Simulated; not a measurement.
**HfCo3B2: starts and ends of a spin-polarised SCF**

Wanted: the lowest electronic state of HfCo3B2 in this cell. One SCF may end in a higher state, so several starts are tried. System: HfCo$_{3}$B$_{2}$, its deposited structure (space group P6/mmm); the cell holds 6 atoms. Source: COD entry 1511014, which need not be the ambient phase.

Method: DFT r2SCAN, PAW, plane waves, scalar-relativistic.

### Step 1. Starting point

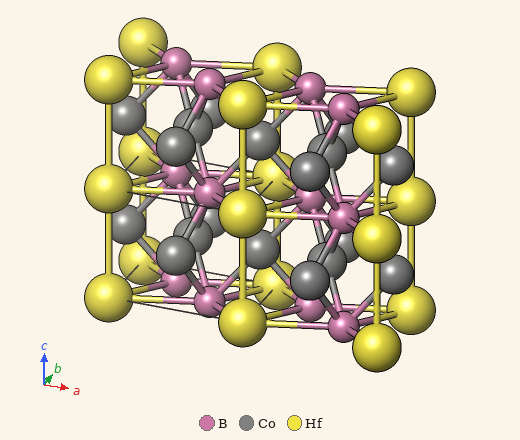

The starting structure, seen slightly off an axis (boron pink, cobalt grey, hafnium yellow). 2×1×2 cells are drawn. Atoms on the faces are drawn again on the opposite ones.

Structure file:

```cif
data_structure
_symmetry_space_group_name_H-M 'P6/mmm'
_symmetry_Int_Tables_number 191
_cell_length_a 4.8400
_cell_length_b 4.8400
_cell_length_c 3.0360
_cell_angle_alpha 90.000
_cell_angle_beta 90.000
_cell_angle_gamma 120.000
_cell_volume 61.59
loop_
_atom_site_label
_atom_site_type_symbol
_atom_site_symmetry_multiplicity
_atom_site_Wyckoff_symbol
_atom_site_fract_x
_atom_site_fract_y
_atom_site_fract_z
_atom_site_occupancy
B1 B 2 c 0.33333 0.66667 0.00000 1
Co1 Co 3 g 0.50000 0.00000 0.50000 1
Hf1 Hf 1 a 0.00000 0.00000 0.00000 1
```

In tables a label like Hf6 counts atoms in the order of input.yaml; a structure file may count by element.

First come: parallel moments, plain SCF; opposed moments +-+, plain SCF; no spin polarisation; spin on, no moments given (the program may seed its own), plain SCF; opposed moments +--, plain SCF. Further starts follow from what these give.

“Plain SCF” means no search for lower states. Ends within 0.2 meV/atom and 0.1 μB count as one state.

The total moment includes the space between the atomic spheres.

### Step 2. Parallel moments, plain SCF

input.yaml

```yaml
crystal:
  lattice:
    - [4.83999872, 0.0, 0.0]
    - [-2.41999936, 4.19156185, 0.0]
    - [0.0, 0.0, 3.036]
  atoms:
    - { symbol: B, position: [0.33333333, 0.66666667, 0.0] }
    - { symbol: B, position: [0.66666667, 0.33333333, 0.0] }
    - { symbol: Co, position: [0.5, 0.0, 0.5], spin: 3.0 }
    - { symbol: Co, position: [0.5, 0.5, 0.5], spin: 3.0 }
    - { symbol: Co, position: [0.0, 0.5, 0.5], spin: 3.0 }
    - { symbol: Hf, position: [0.0, 0.0, 0.0] }
magnetization:
  spin_polarized: true
hamiltonian:
  xc: r2scan
  pseudopotentials: { kind: paw }
basis:
  ecutwfc: 500
kpoints:
  mp_grid: { grid: [5, 5, 6] }
scf:
  occupations: { method: fermi_dirac, width: 0.05 }
  lower_state_search: "off"
output:
  forces: true
  stress: true
```

Standard output, shortened:

```text
[...]
Pseudopotentials: kind: paw
Pseudopotential: B, paw, valence charge 3, recommended cutoff 500 eV (meta_gga), B.paw
Pseudopotential: Co, paw, valence charge 17, recommended cutoff 500 eV (meta_gga), Co.paw
Pseudopotential: Hf, paw, valence charge 26, recommended cutoff 500 eV (meta_gga), Hf.paw
Functional definition: r2SCAN
[...]
Crystal: 6 atoms, lattice volume = 61.592 Å³
Basis set: ecut = 500 eV, 1553 PW (Γ), exchange–correlation on 144×144×96 points (64 copies of the dense FFT grid, shifted against one another)
Bands: 56, of which v1, the nominal top of the filled ones, is band 42 counted from 1 (41 counted from 0)
Symmetry: 24 space group operations
Space group: P6/mmm (ITA 191), of the structure as read, at distance tolerance 3.9e-5 Å
Magnetic group: BNS 191.233 (UNI 1463), of the structure as read, at distance tolerance 3.9e-5 Å
k-points: 20 of 150
[...]
Starting moments: Σ|m| = 9 μB on 3 of 6 sites
[...]
SCF iter   1: F=-31419.224227 eV  HF=-31444.038964 eV  |F-HF|=2.48e1  |Δ(HF+E_count)|=         —  Δρ=1.68e-1 (↑1.68e-1 ↓8.94e-2)  dr2=2.94e1  dr2_τ=2.26e-1  dr2_m=1.24e0  M=6.527 μB ∫|m|=7.276 μB  β_m=0.30  ethr=3.10e-3  ⟨swp⟩=5.8  Hψ=7664  notcnv=0  defer=3
[...]
spin=Collinear: Kerker preconditioning applied to the charge; magnetization (m = ρ↑ − ρ↓) channel mixes plain (no charge-response kernel on spin).
[...]
WARN: the starting moments were not kept: the SCF closed with an absolute magnetisation of 4.7e-5 μB, where they sum to 9 μB in size (3 sites). That is at most 0.1 of that sum. Measured as dr2_m measures the in/out step, that magnetisation stands 1.1e-9 eV from none, at or under the [...]
this state was not tested for a lower state beside it, because the mixer in use, unlike msr1, does not test its closes by its own steps (another_mixer; see scf.mixing.algorithm and scf.lower_state_search)
SCF converged after 42 iterations
Magnetization: -0.0000 μB (41.5000 up, 41.5000 down)
Absolute magnetization: 0.0001 μB (∫|ρ↑−ρ↓|, with the PAW one-centre terms)
Spin contamination: 0.0000 ħ² per cell (⟨S²⟩ above its minimum at these occupations)
Per-site moments (μB) at R_I (Å): [(-3.7407021003255035e-7, 0.8510362170704189), (-3.7407021015101786e-7, 0.8510362170704189), (-9.787847121322603e-6, 0.8510362170704189), (-9.78784712102174e-6, 0.8510362170704189), (-9.787847121020815e-6, 0.8510362170704189), (5.665146600376987e-7, [...]
Free energy (F): -31443.757261 eV
[...]
E sigma→0 (E₀):  -31443.749083 eV
Entropy (-TS):   -0.016356 eV (-2.726 meV/atom)
Fermi energy:    19.564267 eV
[...]
--- Forces (eV/Å), atoms counted from 1 ---
  atom   1  B      0.00000000     0.00000000     0.00000000
  atom   2  B      0.00000000    -0.00000000     0.00000000
  atom   3  Co     0.00000000     0.00000000     0.00000000
  atom   4  Co    -0.00000000    -0.00000000     0.00000000
  atom   5  Co    -0.00000000     0.00000000     0.00000000
  atom   6  Hf     0.00000000     0.00000000     0.00000000
[...]
--- Stress (GPa, compression-positive) ---
       -6.741565      -0.000000       0.000000
        0.000000      -6.741565       0.000000
        0.000000       0.000000      -4.982812
  P = ⅓ Tr σ = -6.1553 GPa (-61.553 kbar)
```

It took 96 s on 2 threads of an x86-64 CPU, shared host; peak memory 0.7 GiB.

The state reached is non-magnetic, no gap on the k-mesh.

### Step 3. Opposed moments +-+, plain SCF

input.yaml, as its differences from that of step 2:

```diff
@@ -9,3 +9,3 @@
     - { symbol: Co, position: [0.5, 0.0, 0.5], spin: 3.0 }
-    - { symbol: Co, position: [0.5, 0.5, 0.5], spin: 3.0 }
+    - { symbol: Co, position: [0.5, 0.5, 0.5], spin: -3.0 }
     - { symbol: Co, position: [0.0, 0.5, 0.5], spin: 3.0 }
```

Standard output, shortened:

```text
[... 14 lines as in an earlier run ...]
Symmetry: 8 space group operations
Space group: Cmmm (ITA 65), of the structure as read, at distance tolerance 3.9e-5 Å
Magnetic group: BNS 65.481 (UNI 579), of the structure as read, at distance tolerance 3.9e-5 Å
k-points: 36 of 150
[... 11 lines as in an earlier run ...]
Starting moments: Σ|m| = 9 μB on 3 of 6 sites
[... 2 lines as in an earlier run ...]
SCF iter   1: F=-31419.871397 eV  HF=-31444.034678 eV  |F-HF|=2.42e1  |Δ(HF+E_count)|=         —  Δρ=1.52e-1 (↑1.52e-1 ↓1.25e-1)  dr2=2.88e1  dr2_τ=2.29e-1  dr2_m=1.98e0  M=2.187 μB ∫|m|=7.016 μB  β_m=0.30  ethr=3.10e-3  ⟨swp⟩=5.9  Hψ=13939  notcnv=0  defer=41
[...]
[... 1 line as in an earlier run ...]
[...]
spin-set hold released at iteration 4 (the charge has settled, or the pull on large starting moments outlasts its swing): the magnetisation degrees of freedom join the quasi-Newton model from the next iteration; the mixer history was flushed
[...]
WARN: the starting moments were not kept: the SCF closed with an absolute magnetisation of 1.2e-4 μB, where they sum to 9 μB in size (3 sites). That is at most 0.1 of that sum. Measured as dr2_m measures the in/out step, that magnetisation stands 7.7e-9 eV from none, at or under the [...]
[... 1 line as in an earlier run ...]
SCF converged after 48 iterations
Magnetization: -0.0001 μB (41.5000 up, 41.5000 down)
Absolute magnetization: 0.0002 μB (∫|ρ↑−ρ↓|, with the PAW one-centre terms)
Spin contamination: 0.0000 ħ² per cell (⟨S²⟩ above its minimum at these occupations)
Per-site moments (μB) at R_I (Å): [(1.2162534604508795e-6, 0.8510362132161625), (1.216253460595526e-6, 0.8510362132161625), (-2.0726415708322486e-5, 0.8510362132161625), (-3.224878591360168e-5, 0.8510362247789321), (-2.0726415707795154e-5, 0.8510362132161625), (7.027907241701459e-6, [...]
Free energy (F): -31443.757261 eV
[...]
E sigma→0 (E₀):  -31443.749083 eV
Entropy (-TS):   -0.016356 eV (-2.726 meV/atom)
Fermi energy:    19.564268 eV
[... 30 lines left out: energy terms, forces, stress ...]
```

It took 1.9 min on 2 threads of an x86-64 CPU, shared host; peak memory 0.77 GiB.

This is the state of step 2 again (non-magnetic), after 48 iterations.

### Step 4. No spin polarisation

input.yaml, as its differences from that of step 3:

```diff
@@ -8,8 +8,6 @@
     - { symbol: B, position: [0.66666667, 0.33333333, 0.0] }
-    - { symbol: Co, position: [0.5, 0.0, 0.5], spin: 3.0 }
-    - { symbol: Co, position: [0.5, 0.5, 0.5], spin: -3.0 }
-    - { symbol: Co, position: [0.0, 0.5, 0.5], spin: 3.0 }
+    - { symbol: Co, position: [0.5, 0.0, 0.5] }
+    - { symbol: Co, position: [0.5, 0.5, 0.5] }
+    - { symbol: Co, position: [0.0, 0.5, 0.5] }
     - { symbol: Hf, position: [0.0, 0.0, 0.0] }
-magnetization:
-  spin_polarized: true
 hamiltonian:
```

Standard output, shortened:

```text
[... 13 lines as in an earlier run ...]
Bands: 50, of which v1, the nominal top of the filled ones, is band 42 counted from 1 (41 counted from 0)
[... 13 lines as in an earlier run ...]
[...]
[... 2 lines as in an earlier run ...]
SCF iter   1: F=-31443.497285 eV  HF=-31443.628106 eV  |F-HF|=1.31e-1  |Δ(HF+E_count)|=         —  Δρ=2.74e-2  dr2=3.83e-1  dr2_τ=2.97e-1  ethr=1.77e-3  ⟨swp⟩=6.0  Hψ=3528  notcnv=0  defer=7
[...]
SCF iter  10: F=-31443.757261 eV  HF=-31443.757261 eV  |F-HF|=1.24e-8  |Δ(HF+E_count)|=   3.49e-9  Δρ=5.46e-6  dr2=1.74e-8  dr2_τ=3.85e-10  ethr=1.15e-10  ⟨swp⟩=3.0  Hψ=4020  notcnv=0
[...]
SCF converged after 10 iterations
Free energy (F): -31443.757261 eV
[...]
E sigma→0 (E₀):  -31443.749083 eV
Entropy (-TS):   -0.016356 eV (-2.726 meV/atom)
Fermi energy:    19.564235 eV
[... 30 lines left out: energy terms, forces, stress ...]
```

Wall time 4.6 s (2 threads of an x86-64 CPU, shared host); peak memory 0.66 GiB.

The run ends in the same state as step 2 (non-magnetic); it took 10 iterations.

### Step 5. Spin on, no moments given (the program may seed its own), plain SCF

input.yaml, as its differences from that of step 4:

```diff
@@ -25 +25,3 @@
   stress: true
+magnetization:
+  spin_polarized: true
```

Standard output, shortened:

```text
band count auto-derived: 53 (N_el = 83.0; filled up to band 42; 50 by the electrons, moments and atoms)
[... 13 lines as in an earlier run ...]
Bands: 53, of which v1, the nominal top of the filled ones, is band 42 counted from 1 (41 counted from 0)
[... 16 lines as in an earlier run ...]
SCF iter   1: F=-31432.782549 eV  HF=-31444.868030 eV  |F-HF|=1.21e1  |Δ(HF+E_count)|=         —  Δρ=9.36e-2 (↑9.36e-2 ↓9.36e-2)  dr2=1.42e1  dr2_τ=1.35e-1  dr2_m=0.00e0  M=0.000 μB ∫|m|=0.000 μB  β_m=0.30  ethr=3.10e-3  ⟨swp⟩=5.8  Hψ=3548  notcnv=0  defer=3
[...]
[... 1 line as in an earlier run ...]
[...]
SCF iter  20: F=-31443.757261 eV  HF=-31443.757261 eV  |F-HF|=9.50e-9  |Δ(HF+E_count)|=   8.94e-9  Δρ=3.24e-6 (↑3.24e-6 ↓3.24e-6)  dr2=1.81e-8  dr2_τ=1.09e-10  dr2_m=0.00e0  M=0.000 μB ∫|m|=0.000 μB  ethr=1.20e-10  ⟨swp⟩=4.0  Hψ=3623  notcnv=0
[...]
SCF converged after 20 iterations
Magnetization: 0.0000 μB (41.5000 up, 41.5000 down)
Absolute magnetization: 0.0000 μB (∫|ρ↑−ρ↓|)
Spin contamination: 0.0000 ħ² per cell (⟨S²⟩ above its minimum at these occupations)
Per-site moments (μB) at R_I (Å): [(0.0, 0.8510362170704189), (0.0, 0.8510362170704189), (0.0, 0.8510362170704189), (0.0, 0.8510362170704189), (0.0, 0.8510362170704189), (0.0, 1.1526795081730727)]
Free energy (F): -31443.757261 eV
[...]
E sigma→0 (E₀):  -31443.749083 eV
Entropy (-TS):   -0.016356 eV (-2.726 meV/atom)
Fermi energy:    19.564290 eV
[... 30 lines left out: energy terms, forces, stress ...]
```

It took 11 s on 2 threads of an x86-64 CPU, shared host; peak memory 0.7 GiB.

The run ends in the same state as step 2 (non-magnetic); it took 20 iterations.

### Step 6. Opposed moments +--, plain SCF

input.yaml, as its differences from that of step 5:

```diff
@@ -8,6 +8,8 @@
     - { symbol: B, position: [0.66666667, 0.33333333, 0.0] }
-    - { symbol: Co, position: [0.5, 0.0, 0.5] }
-    - { symbol: Co, position: [0.5, 0.5, 0.5] }
-    - { symbol: Co, position: [0.0, 0.5, 0.5] }
+    - { symbol: Co, position: [0.5, 0.0, 0.5], spin: 3.0 }
+    - { symbol: Co, position: [0.5, 0.5, 0.5], spin: -3.0 }
+    - { symbol: Co, position: [0.0, 0.5, 0.5], spin: -3.0 }
     - { symbol: Hf, position: [0.0, 0.0, 0.0] }
+magnetization:
+  spin_polarized: true
 hamiltonian:
@@ -25,3 +27 @@
   stress: true
-magnetization:
-  spin_polarized: true
```

Standard output, shortened:

```text
[... 29 lines as in an earlier run ...]
Starting moments: Σ|m| = 9 μB on 3 of 6 sites
[... 2 lines as in an earlier run ...]
SCF iter   1: F=-31419.863491 eV  HF=-31444.034561 eV  |F-HF|=2.42e1  |Δ(HF+E_count)|=         —  Δρ=1.52e-1 (↑1.25e-1 ↓1.52e-1)  dr2=2.88e1  dr2_τ=2.29e-1  dr2_m=1.98e0  M=-2.187 μB ∫|m|=7.016 μB  β_m=0.30  ethr=3.10e-3  ⟨swp⟩=6.0  Hψ=13914  notcnv=0  defer=47
[...]
[... 1 line as in an earlier run ...]
[...]
[... 1 line as in an earlier run ...]
[...]
SCF iter  43: F=-31443.757261 eV  HF=-31443.757261 eV  |F-HF|=2.00e-10  |Δ(HF+E_count)|=  3.64e-12  Δρ=4.88e-7 (↑4.88e-7 ↓3.56e-7)  dr2=2.55e-10  dr2_τ=9.81e-13  dr2_m=2.25e-11  M=0.000 μB ∫|m|=0.000 μB  ethr=1.00e-12  ⟨swp⟩=1.2  Hψ=10184  notcnv=0
WARN: the starting moments were not kept: the SCF closed with an absolute magnetisation of 3.0e-5 μB, where they sum to 9 μB in size (3 sites). That is at most 0.1 of that sum. Measured as dr2_m measures the in/out step, that magnetisation stands 6.9e-10 eV from none, at or under the [...]
SCF converged after 43 iterations
Magnetization: 0.0000 μB (41.5000 up, 41.5000 down)
Absolute magnetization: 0.0000 μB (∫|ρ↑−ρ↓|, with the PAW one-centre terms)
Spin contamination: 0.0000 ħ² per cell (⟨S²⟩ above its minimum at these occupations)
Per-site moments (μB) at R_I (Å): [(2.5200595321119906e-7, 0.851036213362678), (2.5200595316473915e-7, 0.851036213362678), (1.2768143426943559e-5, 0.851036213362678), (-5.0745459093879655e-6, 0.8510362189242895), (-5.0745459093303774e-6, 0.8510362189242897), (-4.6445043813399665e-7, [...]
Free energy (F): -31443.757261 eV
[...]
E sigma→0 (E₀):  -31443.749083 eV
Entropy (-TS):   -0.016356 eV (-2.726 meV/atom)
Fermi energy:    19.564270 eV
[... 35 lines left out: energy terms, forces, stress, bands ...]
```

Run time: 2.1 min. Hardware: 2 threads of an x86-64 CPU, shared host; peak memory 1.4 GiB.

This is the state of step 2 again (non-magnetic), after 43 iterations.

### Step 7. Parallel moments scaled by 0.2, plain SCF

input.yaml, as its differences from that of step 6:

```diff
@@ -8,5 +8,5 @@
     - { symbol: B, position: [0.66666667, 0.33333333, 0.0] }
-    - { symbol: Co, position: [0.5, 0.0, 0.5], spin: 3.0 }
-    - { symbol: Co, position: [0.5, 0.5, 0.5], spin: -3.0 }
-    - { symbol: Co, position: [0.0, 0.5, 0.5], spin: -3.0 }
+    - { symbol: Co, position: [0.5, 0.0, 0.5], spin: 0.6 }
+    - { symbol: Co, position: [0.5, 0.5, 0.5], spin: 0.6 }
+    - { symbol: Co, position: [0.0, 0.5, 0.5], spin: 0.6 }
     - { symbol: Hf, position: [0.0, 0.0, 0.0] }
```

Standard output, shortened:

```text
[... 13 lines as in an earlier run ...]
Bands: 51, of which v1, the nominal top of the filled ones, is band 42 counted from 1 (41 counted from 0)
[... 15 lines as in an earlier run ...]
Starting moments: Σ|m| = 1.8 μB on 3 of 6 sites
[... 2 lines as in an earlier run ...]
SCF iter   1: F=-31431.120034 eV  HF=-31445.088781 eV  |F-HF|=1.40e1  |Δ(HF+E_count)|=         —  Δρ=1.19e-1 (↑1.19e-1 ↓8.87e-2)  dr2=1.67e1  dr2_τ=1.69e-1  dr2_m=1.93e-1  M=0.918 μB ∫|m|=1.267 μB  β_m=0.30  ethr=3.10e-3  ⟨swp⟩=6.0  Hψ=6857  notcnv=0  defer=10
[...]
[... 1 line as in an earlier run ...]
[...]
spin-set hold released at iteration 7 (site moments contracting): the magnetisation degrees of freedom join the quasi-Newton model from the next iteration; the mixer history was flushed
[...]
SCF iter  24: F=-31443.757261 eV  HF=-31443.757261 eV  |F-HF|=2.04e-9  |Δ(HF+E_count)|=   1.18e-8  Δρ=3.81e-7 (↑2.94e-7 ↓3.81e-7)  dr2=8.65e-11  dr2_τ=1.87e-12  dr2_m=3.19e-11  M=0.000 μB ∫|m|=0.000 μB  ethr=1.00e-12  ⟨swp⟩=1.2  Hψ=5919  notcnv=0
WARN: the starting moments were not kept: the SCF closed with an absolute magnetisation of 8.1e-5 μB, where they sum to 1.8 μB in size (3 sites). That is at most 0.1 of that sum. Measured as dr2_m measures the in/out step, that magnetisation stands 1.5e-9 eV from none, at or under the [...]
[... 1 line as in an earlier run ...]
SCF converged after 24 iterations
Magnetization: 0.0000 μB (41.5000 up, 41.5000 down)
Absolute magnetization: 0.0001 μB (∫|ρ↑−ρ↓|, with the PAW one-centre terms)
Spin contamination: 0.0000 ħ² per cell (⟨S²⟩ above its minimum at these occupations)
Per-site moments (μB) at R_I (Å): [(3.998640201966655e-6, 0.8510362170704189), (3.998640201963126e-6, 0.8510362170704189), (-9.242430731251094e-7, 0.8510362170704189), (-9.242430728851903e-7, 0.8510362170704189), (-9.242430729093765e-7, 0.8510362170704189), (-3.6678949037959496e-6, [...]
Free energy (F): -31443.757261 eV
[...]
E sigma→0 (E₀):  -31443.749083 eV
Entropy (-TS):   -0.016356 eV (-2.726 meV/atom)
Fermi energy:    19.564268 eV
[... 30 lines left out: energy terms, forces, stress ...]
```

It took 16 s on 2 threads of an x86-64 CPU, shared host; peak memory 0.7 GiB.

The run ends in the same state as step 2 (non-magnetic); it took 24 iterations.

### Step 8. Moments +++ scaled by 0.4, plain SCF

input.yaml, as its differences from that of step 7:

```diff
@@ -8,5 +8,5 @@
     - { symbol: B, position: [0.66666667, 0.33333333, 0.0] }
-    - { symbol: Co, position: [0.5, 0.0, 0.5], spin: 0.6 }
-    - { symbol: Co, position: [0.5, 0.5, 0.5], spin: 0.6 }
-    - { symbol: Co, position: [0.0, 0.5, 0.5], spin: 0.6 }
+    - { symbol: Co, position: [0.5, 0.0, 0.5], spin: 1.2 }
+    - { symbol: Co, position: [0.5, 0.5, 0.5], spin: 1.2 }
+    - { symbol: Co, position: [0.0, 0.5, 0.5], spin: 1.2 }
     - { symbol: Hf, position: [0.0, 0.0, 0.0] }
```

Standard output, shortened:

```text
[... 13 lines as in an earlier run ...]
Bands: 52, of which v1, the nominal top of the filled ones, is band 42 counted from 1 (41 counted from 0)
[... 15 lines as in an earlier run ...]
Starting moments: Σ|m| = 3.6 μB on 3 of 6 sites
[... 2 lines as in an earlier run ...]
SCF iter   1: F=-31428.640808 eV  HF=-31444.804800 eV  |F-HF|=1.62e1  |Δ(HF+E_count)|=         —  Δρ=1.29e-1 (↑1.29e-1 ↓9.15e-2)  dr2=1.93e1  dr2_τ=2.22e-1  dr2_m=3.54e-1  M=2.304 μB ∫|m|=2.812 μB  β_m=0.30  ethr=3.10e-3  ⟨swp⟩=6.0  Hψ=6914  notcnv=0  defer=10
[...]
[... 1 line as in an earlier run ...]
[...]
spin-set hold released at iteration 10 (site moments contracting): the magnetisation degrees of freedom join the quasi-Newton model from the next iteration; the mixer history was flushed
[...]
SCF iter  26: F=-31443.757261 eV  HF=-31443.757261 eV  |F-HF|=2.46e-9  |Δ(HF+E_count)|=   3.46e-8  Δρ=4.68e-7 (↑4.06e-7 ↓4.68e-7)  dr2=1.30e-10  dr2_τ=4.50e-12  dr2_m=2.97e-11  M=0.000 μB ∫|m|=0.000 μB  ethr=1.00e-12  ⟨swp⟩=1.9  Hψ=6601  notcnv=0
WARN: the starting moments were not kept: the SCF closed with an absolute magnetisation of 8.6e-5 μB, where they sum to 3.6 μB in size (3 sites). That is at most 0.1 of that sum. Measured as dr2_m measures the in/out step, that magnetisation stands 1.8e-9 eV from none, at or under the [...]
[... 1 line as in an earlier run ...]
SCF converged after 26 iterations
Magnetization: 0.0000 μB (41.5000 up, 41.5000 down)
Absolute magnetization: 0.0001 μB (∫|ρ↑−ρ↓|, with the PAW one-centre terms)
Spin contamination: 0.0000 ħ² per cell (⟨S²⟩ above its minimum at these occupations)
Per-site moments (μB) at R_I (Å): [(3.533481690646638e-6, 0.8510362170704189), (3.5334816907533176e-6, 0.8510362170704189), (9.296061209484374e-7, 0.8510362170704189), (9.296061210199693e-7, 0.8510362170704189), (9.296061210895469e-7, 0.8510362170704189), (-3.6143821377536268e-6, [...]
Free energy (F): -31443.757261 eV
[...]
E sigma→0 (E₀):  -31443.749083 eV
Entropy (-TS):   -0.016356 eV (-2.726 meV/atom)
Fermi energy:    19.564264 eV
[... 30 lines left out: energy terms, forces, stress ...]
```

Run time: 19 s. Hardware: 2 threads of an x86-64 CPU, shared host; peak memory 0.7 GiB.

The run ends in the same state as step 2 (non-magnetic); it took 26 iterations.

(Part 1 of 2 ends here.)
